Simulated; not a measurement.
# O on a TiAl(101) slab cut from the P4/mmm phase: an adsorbate moved over the surface, part 4 of 4

How does the energy of O on a TiAl(101) slab cut from the P4/mmm phase (12 atoms of substrate and one adsorbate in a 2 × 1 cell) change over two coordinates at once? A grid of runs gives the map.

DFT PBE, scalar-relativistic, plane waves, PAW. The steps go on from the part before.

## Step 9: The map

24 points were computed, 12 more follow by symmetry. Energies in eV, from the lowest computed point:

```
position of O13 along the second surface vector, from above Al11 ↓, position of O13 along the first surface vector, from above Al11 →   0/6   1/6   2/6   3/6   4/6   5/6
                                                                                                                                  5/6  2.43  2.20  1.53  0.99  1.53  2.20
                                                                                                                                  4/6  0.16  0.76  1.51  1.79  1.51  0.76
                                                                                                                                  3/6  0.56  1.23  1.82  2.00  1.82  1.23
                                                                                                                                  2/6  0.00  0.58  1.36  1.67  1.36  0.58
                                                                                                                                  1/6  2.48  2.26  1.63  1.10  1.63  2.26
                                                                                                                                  0/6  3.64  3.46  2.77  1.82  2.77  3.46
```

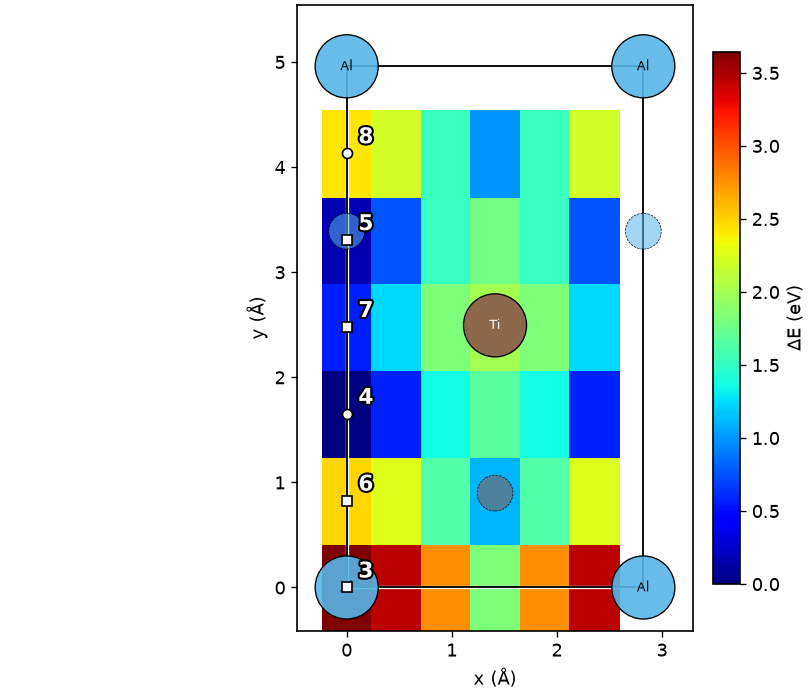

The map; numbers mark the steps of this session that print a point's run. In the figure: one coloured cell a grid point, labelled circles for the atoms of the top layer and small dashed ones for the second layer, the outline of one cell of the plane.

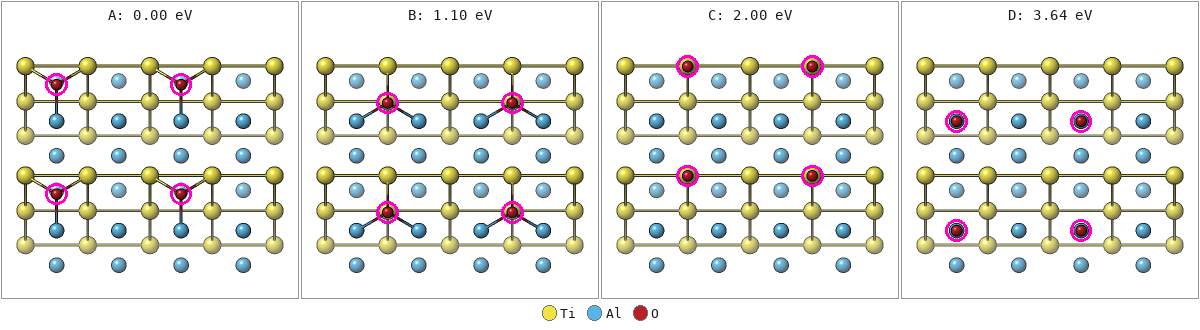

Structures on the grid, at one scale: A at (0/6, 2/6) of the map's two axes; B at (3/6, 1/6) of the map's two axes; C at (3/6, 3/6) of the map's two axes; D at (0/6, 0/6) of the map's two axes. Rings mark the moved atoms.

On the same grid, height above the surface (Å):

| position of O13 along the second surface vector, from above Al11 ↓, position of O13 along the first surface vector, from above Al11 → | 0/6 | 1/6 | 2/6 | 3/6 | 4/6 | 5/6 |
| --- | --- | --- | --- | --- | --- | --- |
| 5/6 | 1.43 | 1.36 | 1.13 | 0.93 | 1.13 | 1.36 |
| 4/6 | 0.89 | 1.08 | 1.29 | 1.36 | 1.29 | 1.08 |
| 3/6 | 1.06 | 1.27 | 1.47 | 1.53 | 1.47 | 1.27 |
| 2/6 | 0.89 | 1.07 | 1.28 | 1.35 | 1.28 | 1.07 |
| 1/6 | 1.44 | 1.36 | 1.14 | 0.93 | 1.14 | 1.36 |
| 0/6 | 1.68 | 1.61 | 1.39 | 1.10 | 1.39 | 1.61 |

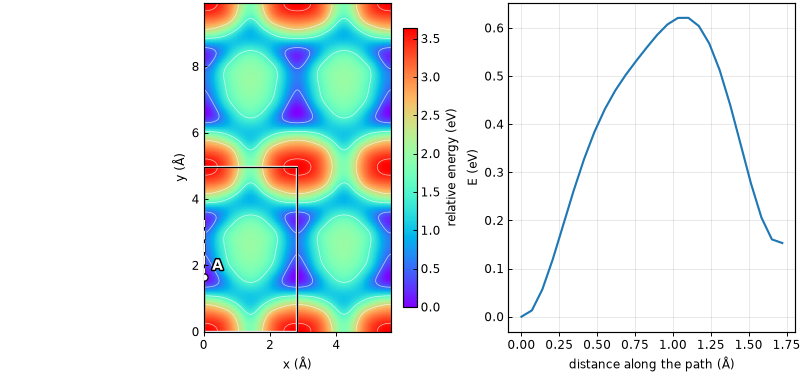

The easiest path on the interpolated surface, from A. The picture shows a smooth colour map, a line along the lowest path, the outline of one cell of the 2 × 2 shown, the energy along the path at the right.

## Step 10: Outcome

This closing draws on all 4 parts.

| quantity | value |
| --- | --- |
| lowest point | a threefold hollow (Al–Ti–Ti), (0/6, 2/6) of the map's two axes |
| highest computed point | (0/6, 0/6) of the map's two axes, 3.64 eV above the lowest |
| height above the surface (Å) | 0.89 at (0/6, 4/6) of the map's two axes to 1.68 at (0/6, 0/6) of the map's two axes; 0.89 at the lowest point |
| time for all points | 18 min on 4 threads, shared host |

**Reading.** The lowest computed point is at a threefold hollow (Al–Ti–Ti), (0/6, 2/6) of the map's two axes. There are further wells near a threefold hollow (Al–Ti–Ti) over a second-layer Al atom, (0/6, 4/6) of the map's two axes (0.16 eV above the lowest at that grid point); a threefold hollow (Al–Al–Ti), (3/6, 5/6) of the map's two axes (0.99 eV above the lowest at that grid point). The highest computed point, the top site over a surface Al atom, (0/6, 0/6) of the map's two axes, lies 3.64 eV above the lowest. On the interpolated surface the easiest way out of the lowest well to the well at a threefold hollow (Al–Ti–Ti) over a second-layer Al atom, (0/6, 4/6) of the map's two axes passes a barrier of about 0.62 eV. The runs have no spin polarisation, so an open-shell adsorbate far from the surface lies too high. The runs have no spin polarisation; a magnetic state may lie lower. Spin polarisation is off in the runs that give these values; a magnetic solution could lie lower.

Hardware used for the timed run behind this: 4 threads of Intel Xeon 6975P-C (Granite Rapids). The machine was shared with other jobs. The program was a development build.
